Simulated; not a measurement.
Single-point calculation, with input and output: BaTiO3

System: BaTiO3 (5 atoms in the cell).
Method: DFT PBE, scalar-relativistic, plane waves, PAW, spin-polarised.

The structure derives from an entry of the Crystallography Open Database. It belongs to a series of runs on one base structure; here: large parallel starting moments. Figures and captions count atoms from 1; the log counts them from 0 in places.

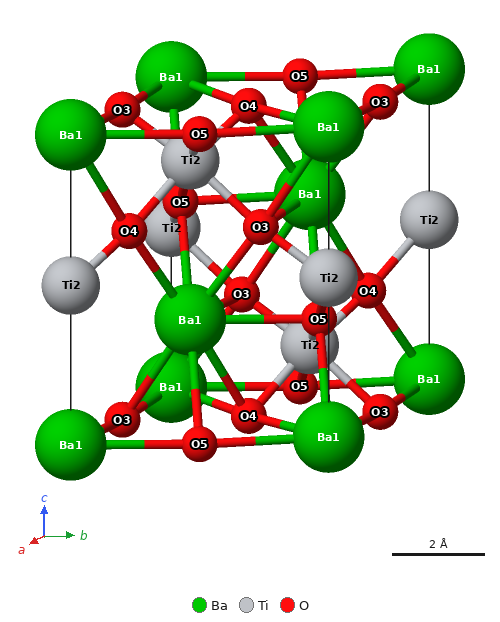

*The structure (ball-and-stick view of the cell 3 times as large as that of the calculation, set on its symmetry axes, seen slightly off an axis; atoms are numbered from 1 in the order of the input). An atom can appear more than once, as a periodic image.*

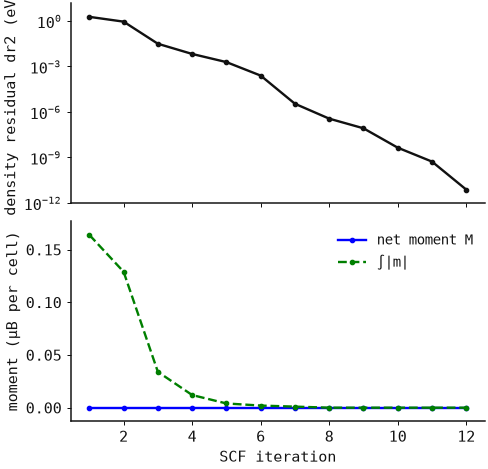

*Convergence of the self-consistent field: density residual dr2 and magnetic moment against the SCF iteration.*

The residual falls at every step. The net moment stays at 0.0 μB per cell, and ∫|m| falls to zero.

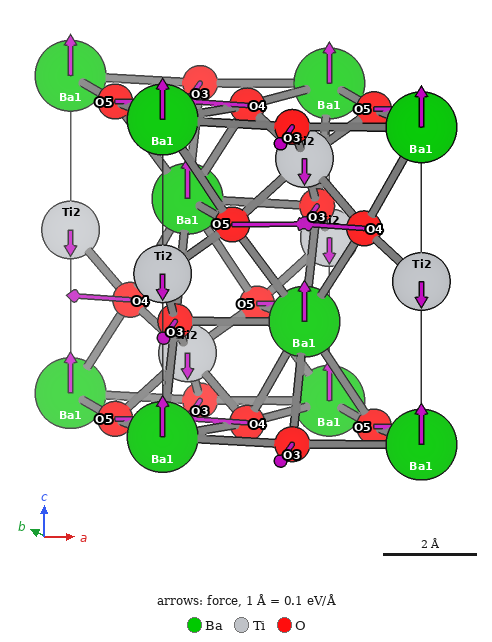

*Forces on the atoms as pink arrows (ball-and-stick view of the cell 3 times as large as that of the calculation, set on its symmetry axes, seen at an oblique angle; atoms are numbered from 1 in the order of the input).*

The largest act on all 3 O atoms (0.18 eV/Å); Ba1 (0.09 eV/Å); Ti2 (0.06 eV/Å). The geometry is not a stationary point of this energy.

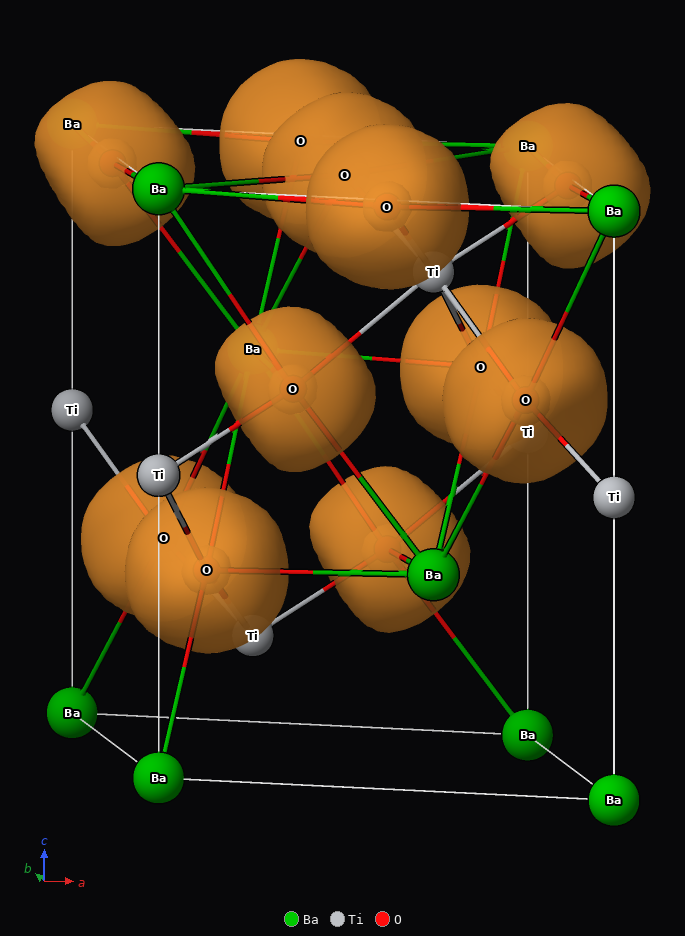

*Isosurface of the electron localisation function at 0.6 (orange), seen slightly off an axis. Only the valence region is drawn (cores and ρ < 0.01 e/Å³ removed). Sticks mark near contacts. The outline is the cell set on symmetry axes.*

Values along the shortest contacts: Ti–O (1.88 Å): the ELF is about 0.25 at the midpoint. Ba–O (2.79 Å): the ELF is about 0.15 at the midpoint, which marks ionic bonding with no shared pair. In a PAW calculation such maps are meaningful between the atoms, not at the nuclei.

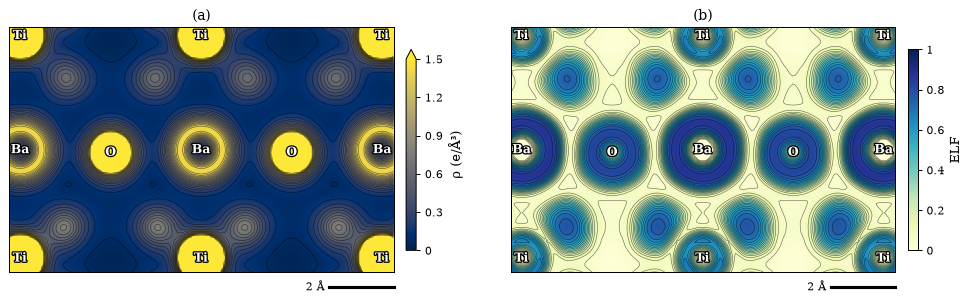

*(a) valence electron density; (b) electron localisation function on the (100) plane of the conventional cell.*

The section cuts through Ba, Ti and O sites. Away from the nuclei the density in this plane falls to 0.04 e/Å³ at its lowest. The strong features right at Ba and Ti lie inside the PAW spheres (semicore, d or f shells) and say nothing about bonding.

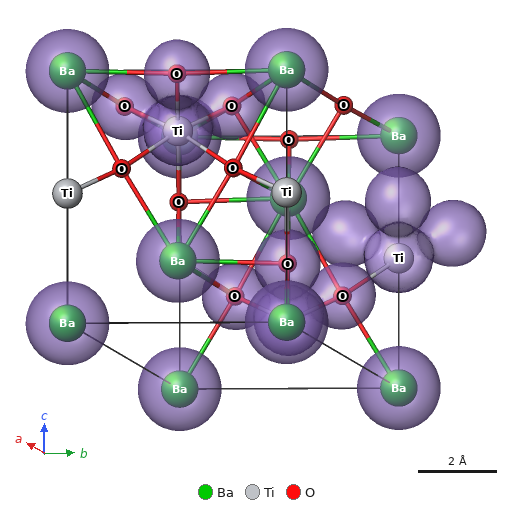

*Isosurface of the valence electron density at 0.6 e/Å³ (purple), seen at an oblique angle. Sticks mark near contacts. The outline is the cell set on symmetry axes.*

At this value the density breaks into separate islands; it holds about 75 % of the electrons treated as valence (semicore included). It is pinched off along the Ba–O (2.79 Å), Ti–O (2.14 Å) and Ba–O (2.83 Å) contacts. On the grid the lowest density along these lines, outside the cores, is 0.87 e/Å³ (Ti–O, 1.88 Å), 0.19 e/Å³ (Ba–O, 2.79 Å), 0.44 e/Å³ (Ti–O, 2.14 Å) and 0.17 e/Å³ (Ba–O, 2.83 Å).

The input and output of the run follow.

## Input file
```yaml
crystal:
  lattice:
    - [2.8276681575, 1.6325549719, 2.317731608]
    - [-2.8276681575, 1.6325549719, 2.317731608]
    - [0.0, -3.2651099438, 2.317731608]
  atoms:
    - { symbol: Ba, position: [0.0, 0.0, 0.0] }
    - { symbol: Ti, position: [0.514, 0.514, 0.514], spin: 2.5 }
    - { symbol: O, position: [0.4916, 0.4916, 0.9815] }
    - { symbol: O, position: [0.4916, 0.9815, 0.4916] }
    - { symbol: O, position: [0.9815, 0.4916, 0.4916] }
basis:
  ecutwfc: 420
kpoints:
  mp_grid: { grid: [6, 6, 6] }
hamiltonian:
  xc: pbe
scf:
  occupations: { method: gaussian, width: 0.02 }
output:
  forces: true
  stress: true
  eigenvalues: true
  populations: true
  write_density: true
  write_potential: true
  elf: true
  volumetric_format: npy
magnetization:
  spin_polarized: true
```

Launch command:
```bash
dft run input.yaml --threads 1 --pin off --max-ram 2560MiB --backend cpu --events-out ev --progress --plain --runs-dir out
```

## Output
```
Warning: where an SCF of this run starts from atoms to list the orders of its open shells, Ti (site 1, from 0) starts with 2.00 μB on its 3d shell, in the place of the 2.50 μB that the deck gives it: its open shells can hold no more by Hund's first rule. To start from spheres of the given moment, type scf.initial_density.shell_occupations: []
Engine: dft, aarch64-unknown-linux-gnu
Pseudopotentials: kind: paw
Pseudopotential: Ba, paw, valence charge 10, recommended cutoff 420 eV (normal), Ba.paw
Pseudopotential: Ti, paw, valence charge 12, recommended cutoff 420 eV (normal), Ti.paw
Pseudopotential: O, paw, valence charge 6, recommended cutoff 420 eV (normal), O.paw
Functional definition: PBE
  parameter kappa = 0.804
  parameter beta = 0.06672455060314922
  exchange = pbe_x(kappa = kappa, mu = beta*pi^2/3)
  correlation = pbe_c(beta = beta)
Crystal: 5 atoms, lattice volume = 64.196 Å³
Basis set: ecut = 420 eV, 1237 PW (Γ), exchange–correlation on 54×54×54 points (8 copies of the dense FFT grid, shifted against one another)
Bands: 27, of which v1, the nominal top of the filled ones, is band 20 counted from 1 (19 counted from 0)
Symmetry: 6 space group operations
Space group: R3m (ITA 160), of the structure as read, at distance tolerance 4.0e-5 Å
Magnetic group: BNS 160.65 (UNI 1295), of the structure as read, at distance tolerance 4.0e-5 Å
k-points: 32 of 216 (time reversal used)
Non-local potential: Ba, projectors of the file, l = 0: 3, l = 1: 2, l = 2: 2, l = 3: 2
Non-local potential: Ti, projectors of the file, l = 0: 3, l = 1: 2, l = 2: 3, l = 3: 1
Non-local potential: O, projectors of the file, l = 0: 2, l = 1: 2, l = 2: 1
PAW form: soft (Blöchl's): semilocal exchange-correlation on the pseudo side does not see the compensation charge
PAW one-centre angular grid: Ba, 194 points (default); XC on 64 Gauss nodes
PAW one-centre angular grid: Ti, 590 points (default); XC on 64 Gauss nodes
PAW one-centre angular grid: O, 110 points (default); XC on 64 Gauss nodes
Initial density: superposition of atomic densities (chi_scale 0.1, normalization cell, long waves kept (reshape's long-wave potential 0.00 eV rms))
Starting moments: Σ|m| = 2.5 μB on 1 of 5 sites
Initial wavefunctions: pseudopotential atomic-orbital guess
Functional: x = pbe(κ = 0.804, μ = 0.2195149727645171), c = pbe(β = 0.06672455060314922)
SCF iter   1: F=—  HF=-10160.951537 eV  |F-HF|=—  |Δ(HF+E_count)|=         —  Δρ=7.07e-2 (↑7.07e-2 ↓4.90e-2)  dr2=1.87e0  dr2_m=1.81e0  M=0.000 μB ∫|m|=0.164 μB  β_m=0.30  ethr=3.10e-3  ⟨swp⟩=8.2  Hψ=9585  notcnv=0
Mixer restart at iter 1: flushing history
preconditioner: auto → Resta (q_TF=auto, 2.521 Å⁻¹)  ε∞=5.2  [insulator: Δε(μ)=2.809 eV  Ē_g=12.458 eV  σ=0.020 eV  W_gap=1.00  n_scr=18 (ndim 8)  ℏωp=25.4 eV  f_vac=0.000  D(μ)=0.00/eV (n_scr^D=0)  ε∞_Penn≈5.2]
spin=Collinear: Resta preconditioning applied to the charge; magnetization (m = ρ↑ − ρ↓) channel mixes plain (no charge-response kernel on spin).
SCF iter   2: F=—  HF=-10160.114080 eV  |F-HF|=—  |Δ(HF+E_count)|=   8.37e-1  Δρ=4.80e-2 (↑4.80e-2 ↓3.72e-2)  dr2=9.02e-1  dr2_m=9.06e-1  M=0.000 μB ∫|m|=0.129 μB  β_m=0.64  ethr=3.10e-3  ⟨swp⟩=2.0  Hψ=2523  notcnv=0  defer=161
SCF iter   3: F=—  HF=-10159.573465 eV  |F-HF|=—  |Δ(HF+E_count)|=   5.41e-1  Δρ=4.39e-3 (↑3.58e-3 ↓4.39e-3)  dr2=3.14e-2  dr2_m=1.74e-3  M=0.000 μB ∫|m|=0.034 μB  β_m=0.76  ethr=2.25e-3  ⟨swp⟩=2.7  Hψ=3411  notcnv=0  defer=168
SCF iter   4: F=—  HF=-10159.589205 eV  |F-HF|=—  |Δ(HF+E_count)|=   1.57e-2  Δρ=2.00e-3 (↑1.37e-3 ↓2.00e-3)  dr2=6.69e-3  dr2_m=1.10e-4  M=0.000 μB ∫|m|=0.012 μB  β_m=0.79  ethr=7.85e-5  ⟨swp⟩=3.4  Hψ=3518  notcnv=0  defer=168
SCF iter   5: F=—  HF=-10159.589971 eV  |F-HF|=—  |Δ(HF+E_count)|=   7.66e-4  Δρ=1.11e-3 (↑1.11e-3 ↓8.32e-4)  dr2=1.94e-3  dr2_m=1.54e-5  M=0.000 μB ∫|m|=0.004 μB  β_m=0.74  ethr=1.67e-5  ⟨swp⟩=2.5  Hψ=3051  notcnv=0  defer=168
SCF iter   6: F=—  HF=-10159.590247 eV  |F-HF|=—  |Δ(HF+E_count)|=   2.76e-4  Δρ=3.73e-4 (↑3.73e-4 ↓2.85e-4)  dr2=2.50e-4  dr2_m=1.94e-6  M=0.000 μB ∫|m|=0.002 μB  β_m=0.87  ethr=4.84e-6  ⟨swp⟩=2.1  Hψ=2662  notcnv=0  defer=168
SCF iter   7: F=—  HF=-10159.590316 eV  |F-HF|=—  |Δ(HF+E_count)|=   6.90e-5  Δρ=4.34e-5 (↑4.34e-5 ↓3.29e-5)  dr2=3.47e-6  dr2_m=7.93e-8  M=0.000 μB ∫|m|=0.001 μB  β_m=0.93  ethr=6.25e-7  ⟨swp⟩=2.0  Hψ=3156  notcnv=0  defer=168
SCF iter   8: F=—  HF=-10159.591748 eV  |F-HF|=—  |Δ(HF+E_count)|=   1.43e-3  Δρ=2.45e-5 (↑1.84e-5 ↓2.45e-5)  dr2=3.62e-7  dr2_m=5.87e-8  M=0.000 μB ∫|m|=0.000 μB  β_m=0.96  ethr=8.68e-9  ⟨swp⟩=2.3  Hψ=3027  notcnv=0  defer=168
SCF iter   9: F=—  HF=-10159.591749 eV  |F-HF|=—  |Δ(HF+E_count)|=   3.34e-7  Δρ=7.29e-6 (↑3.85e-6 ↓7.29e-6)  dr2=8.38e-8  dr2_m=3.15e-9  M=0.000 μB ∫|m|=0.000 μB  β_m=0.98  ethr=9.06e-10  ⟨swp⟩=2.0  Hψ=2898  notcnv=0  defer=168
SCF iter  10: F=—  HF=-10159.591749 eV  |F-HF|=—  |Δ(HF+E_count)|=   4.26e-9  Δρ=2.37e-6 (↑1.91e-6 ↓2.37e-6)  dr2=4.41e-9  dr2_m=3.85e-10  M=0.000 μB ∫|m|=0.000 μB  β_m=0.96  ethr=2.10e-10  ⟨swp⟩=2.7  Hψ=2951  notcnv=0  defer=168
SCF iter  11: F=—  HF=-10159.591749 eV  |F-HF|=—  |Δ(HF+E_count)|=  8.00e-10  Δρ=1.03e-6 (↑6.97e-7 ↓1.03e-6)  dr2=5.33e-10  dr2_m=6.53e-11  M=0.000 μB ∫|m|=0.000 μB  β_m=0.98  ethr=1.10e-11  ⟨swp⟩=12.8  Hψ=12413  notcnv=0
SCF iter  12: F=-10159.591749 eV  HF=-10159.591749 eV  |F-HF|=5.46e-12  |Δ(HF+E_count)|=  4.26e-10  Δρ=1.11e-7 (↑7.83e-8 ↓1.11e-7)  dr2=7.56e-12  dr2_m=1.09e-12  M=0.000 μB ∫|m|=0.000 μB  ethr=1.33e-12  ⟨swp⟩=6.0  Hψ=7931  notcnv=0
SCF 1 converged in 12 iterations: F = -10159.591749 eV  dr2 = 7.56e-12
  greatest PAW one-centre occupation: 0.999 electrons in one spin orbital (limit 2), on the Ti atom at site 1 (counted from 0), in its partial waves of l = 0
WARN: the starting moments were not kept: the SCF closed with an absolute magnetisation of 8.8e-7 μB, where they sum to 2.5 μB in size (1 site). That is at most 0.1 of that sum. Measured as dr2_m measures the in/out step, that magnetisation stands 2.2e-13 eV from none, at or under the dr2_threshold of 1.0e-7 eV: it is no larger than a step whose dr2_m would equal this threshold. The system may hold no moment; this SCF shows only that its start led to no more than that. To try another start: raise the starting moments (crystal.atoms[].spin, magnetization.per_species, magnetization.initial_magnetization, or on a non-collinear deck that types none of these the spinor_matrix: blocks that start its atoms; where the total moment is fixed, keep their sum and leave initial_magnetization as it is; typed ones take the place of any that the run laid by itself, positive ones on a crystal's lanthanoids without a Hubbard term where scf.initial_density.shell_occupations: [] is typed) or, if the notice of its spin-set hold's release reads "site moments contracting" or "site moments show no strong build", lengthen the hold (scf.mixing.spin_hold: { on: { confirm: 4 } }). Each may lead to a state that holds a moment. A second SCF, from the converged charge density, with the starting moments and any scf.initial_density.shell_occupations laid on it anew, would have followed, and was not run: the deck does not ask for one (magnetization.retry_lost_moments is false, the default). To let it run, set magnetization.retry_lost_moments: true and run the deck again, where that key's refused combinations let it; where memory then withholds it, that run's warning says so.
SCF converged after 12 iterations
Magnetization: 0.0000 μB (20.0000 up, 20.0000 down)
Absolute magnetization: 0.0000 μB (∫|ρ↑−ρ↓|, with the PAW one-centre terms)
Spin contamination: 0.0000 ħ² per cell (⟨S²⟩ above its minimum at these occupations)
Per-site moments (μB) at R_I (Å): [(-9.5992010767534e-9, 1.150077646703902), (-1.910713361275407e-7, 0.7737503776574036), (1.4373074234912877e-7, 0.7737503776574036), (1.4373074241077071e-7, 0.7737503776574038), (1.4373074228174076e-7, 0.7737503776574038)]
Free energy (F): -10159.591749 eV
Harris-Foulkes:  -10159.591749 eV  (|F-HF|=5.46e-12)
Internal energy: -10159.591749 eV  (E = F + TS)
E sigma→0 (E₀):  -10159.591749 eV
Fermi energy:    11.441700 eV
--- Per-component energies (eV) ---
  E_band       = -139.637319
  E_kinetic    = 972.032595
  E_local      = -2119.739977  (includes V_loc(G=0)·N_el)
  E_nonlocal   = 203.954513
  E_hartree    = 830.236171
  E_xc         = -491.879505
  E_vxc        = -546.683638  (∫ρ·V_xc dr)
  E_paw        = -6745.042581  (= ΣΔE_a)
  E_vpaw       = -309.680461  (= ΣTr[D̂ρ^β])
  E_aug_tail   = 0.007346  (compensation charges beyond the density's cutoff)
  E_ewald      = -2809.160310
  E_smearing   = -0.000000  (= −TS)
  E_closure    = 0.000000  (closes the sum)
  Σ components = -10159.591749   (vs F -10159.591749, Δ=0.00e0)
--- Forces (eV/Å), atoms counted from 1 ---
  atom   1  Ba     0.00000000    -0.00000000     0.09326231
  atom   2  Ti     0.00000000     0.00000000    -0.06077224
  atom   3  O      0.00000000    -0.18084543    -0.01082957
  atom   4  O     -0.15661673     0.09042271    -0.01082957
  atom   5  O      0.15661673     0.09042271    -0.01082957
  max |Σ_I F_I| component: 1.36e-6 eV/Å
--- Stress (GPa, compression-positive) ---
        5.099546      -0.000000      -0.000000
       -0.000000       5.099546      -0.000000
       -0.000000      -0.000000       4.830401
  P = ⅓ Tr σ = 5.0098 GPa (50.098 kbar)
--- Band table (eV; the first three rows and the last of 64) ---
  k-point 0 ↑: bands = ["-45.9672", "-22.2370", "-22.2370", "-22.2334", "-14.3921", "-6.5394", "-5.8791", "-5.8791", "0.4179", "0.4179", "0.4196", "8.0610", "8.0610", "8.0680", "8.9302", "8.9302", "9.1536", "9.7647", "9.8914", "9.8914", "12.6448", "12.6448", "12.7787", "14.7688", "14.7688", "15.4272", "15.4272"]
  k-point 1 ↑: bands = ["-45.9669", "-22.2493", "-22.2365", "-22.2339", "-14.3625", "-6.5609", "-5.8710", "-5.8523", "0.4578", "0.4594", "0.5220", "7.6125", "7.9819", "7.9953", "8.6562", "8.6879", "8.9952", "9.3477", "9.7701", "9.7899", "12.6905", "13.0187", "13.0466", "14.7656", "15.3876", "15.9035", "15.9289"]
  k-point 2 ↑: bands = ["-45.9665", "-22.2755", "-22.2354", "-22.2329", "-14.3023", "-6.6855", "-5.8545", "-5.6985", "0.5405", "0.5446", "0.7247", "6.7743", "7.7395", "7.7528", "8.3137", "8.3539", "8.7033", "8.8087", "9.4720", "9.5503", "12.7579", "13.7011", "13.7856", "14.7527", "16.1838", "16.8904", "17.1245"]
  k-point 31 ↓: bands = ["-45.9645", "-22.2835", "-22.2835", "-22.2796", "-14.1284", "-5.6615", "-5.6525", "-5.6525", "-0.2974", "-0.2974", "-0.2920", "5.9410", "6.5935", "6.5935", "7.9120", "7.9120", "7.9498", "10.2238", "10.2238", "10.2387", "14.6293", "14.7616", "14.7616", "16.9633", "16.9633", "17.1428", "18.3964"]
--- Löwdin populations: 5 sites ---
  site symbol       q [e]    m [muB]
     0     Ba      8.2261    -0.0000
     1     Ti     10.8127    -0.0000
     2      O      6.8689     0.0000
     3      O      6.8689     0.0000
     4      O      6.8689     0.0000
  spilling = 0.008865 (of n_electrons = 40.000000)
```

## File populations.tsv
```
# site	symbol	l	j	q_up	q_dn
# orbitals = lowdin
# n_electrons = 40.000000
# spilling = 0.008865
0	Ba	0_5S	-	0.961610	0.961610
0	Ba	0_6S	-	0.177536	0.177536
0	Ba	1_5P	-	2.973899	2.973899
1	Ti	0_3S	-	0.954275	0.954275
1	Ti	0_4S	-	0.248542	0.248542
1	Ti	1_3P	-	2.992161	2.992161
1	Ti	2_3D	-	1.211381	1.211381
2	O	0_2S	-	0.898454	0.898454
2	O	1_2P	-	2.535978	2.535978
3	O	0_2S	-	0.898454	0.898454
3	O	1_2P	-	2.535978	2.535978
4	O	0_2S	-	0.898454	0.898454
4	O	1_2P	-	2.535978	2.535978
```

## Key numbers

| quantity | value |
| --- | --- |
| outcome | converged |
| space group (tolerance 0.01 Å) | R3m (160) |
| electrons treated | 40 |
| free energy | −10159.5917 eV |
| Fermi energy | 11.442 eV |
| gap on the k-point mesh | 2.41 eV |
| net moment of the cell | 0.00 μB |
| integrated absolute moment | 0.00 μB |
| pressure | 5.01 GPa |
| largest force (length of the vector) | 0.181 eV/Å |
| hardware | 1 thread of Arm Neoverse V1, 24 GiB of memory available, shared host |
| wall time | 28 s |
| peak memory | 0.43 GiB |

Warnings of the run: some starting moments were not kept. The cell is under a pressure of 5.0 GPa at this level, so it is not at its equilibrium volume.
